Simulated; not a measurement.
Single-point calculation of CH4AlBSi

CH4AlBSi, computed with RKS wB97M-V/def2-TZVPP.

The geometry comes from this level: PBE0-D4/def2-TZVP.

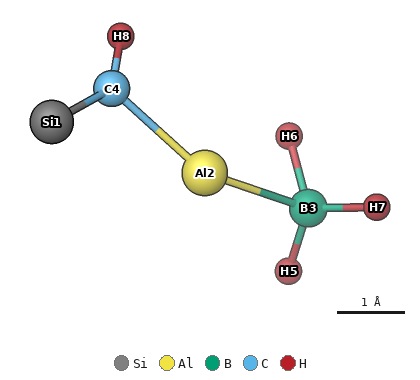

*The structure as given in the input (ball-and-stick view, seen at a tilt; atoms are numbered from 1 in the order of the input). Sticks mark near contacts.*

Bond lengths as drawn: Al–B 2.05 Å, Al–C 1.96 Å, B–H 1.20 to 1.24 Å, C–H 1.09 Å and C–Si 1.68 Å.

The input
```yaml
crystal:
  periodic: [false, false, false]
  atoms:
    - {symbol: Si, position_ang: [0.235103, -2.915020, -1.819666]}
    - {symbol: Al, position_ang: [0.380506, -0.293616, -0.314174]}
    - {symbol: B, position_ang: [0.488669, 1.482785, 0.698861]}
    - {symbol: C, position_ang: [-0.650086, -1.864064, -0.859826]}
    - {symbol: H, position_ang: [0.584342, 2.397108, -0.073778]}
    - {symbol: H, position_ang: [-0.682710, 1.177143, 0.966862]}
    - {symbol: H, position_ang: [1.238547, 1.390062, 1.632061]}
    - {symbol: H, position_ang: [-1.616590, -1.683954, -0.387546]}
basis:
  gaussian: {orbitals: def2-TZVPP}
hamiltonian: {xc: {name: wB97M-V}}
```

Machine: 2 threads of Intel Xeon, 15 GiB of memory available, shared host.

Launched with:
```bash
dft run in.yaml --threads 2 --pin off --events-out ev --progress --plain --max-ram 4352MiB
```

What the program printed
```
Functional definition: wB97M-V
  name "wB97M-V"
  cite "Mardirossian & Head-Gordon, J. Chem. Phys. 144, 214110 (2016) doi:10.1063/1.4952647"
  cite "Becke, J. Chem. Phys. 107, 8554 (1997) doi:10.1063/1.475007"
  cite "Vydrov & Van Voorhis, J. Chem. Phys. 133, 244103 (2010) doi:10.1063/1.3521275"
  # Of w^i u^j: cxij and so on, Table III.
  parameter omega = 0.3/bohr
  parameter cx = 0.15
  parameter cx01 = 1.007
  parameter cx10 = 0.259
  parameter css00 = 0.443
  parameter css04 = -1.437
  parameter css10 = -4.535
  parameter css20 = -3.390
  parameter css43 = 4.278
  parameter cos00 = 1.000
  parameter cos10 = 1.358
  parameter cos20 = 2.924
  parameter cos21 = -8.812
  parameter cos60 = -1.390
  parameter cos61 = 9.142
  parameter b = 6.0
  parameter c = 0.01
  gx(w, u) = 1 - cx + cx01*u + cx10*w
  gss(w, u) = css00 + css04*u^4 + css10*w + css20*w^2 + css43*w^4*u^3
  gos(w, u) = cos00 + cos10*w + (cos20 + cos21*u)*w^2 + (cos60 + cos61*u)*w^6
  exchange = spin_sum(e_x_unif_sr(omega)*gx(b97_w, b97_u_x)) + cx*exact_x_sr(omega) + exact_x_lr(omega)
  correlation = spin_sum(e_c_pw_mod_same_spin*gss(b97_w, b97_u_same))
      + integral(e_c_pw_mod_opposite_spin*gos(b97_w_opposite, b97_u_opposite)) + vv10(b, c)
1148 factors; their error is unknown
284 factors; integrals over basis functions are off by at most 1.5e-5 eV
mean field evaluation 1: about -16240.6711 eV, gradient 5.8e1 eV
mean field evaluation 2: about -16238.5487 eV, gradient 6.1e1 eV
mean field evaluation 4: about -16249.1599 eV, gradient 2.6e0 eV
mean field evaluation 8: about -16249.1931 eV, gradient 1.1e-1 eV
mean field evaluation 16: about -16249.1976 eV, gradient 2.4e-4 eV
mean field -16249.19761336 eV, -597.1469981892 hartree, gradient 3.5e-5 eV, S^2 0.000000; 0 other end points of the search recorded, 0 dependent functions left out
reference -16249.19766774 eV, -597.1470001876 hartree; 21, 21 occupied and 181, 181 virtual orbitals, 1148 factors
Total energy: -16249.19766774 eV, -597.1470001876 hartree
```

Results in brief

```csv
quantity,value
outcome,converged
total energy,−16249.1977 eV
SCF solution under orbital rotations,stable
wall time,6.5 s (CPU time 12 s)
peak memory,0.47 GiB
```
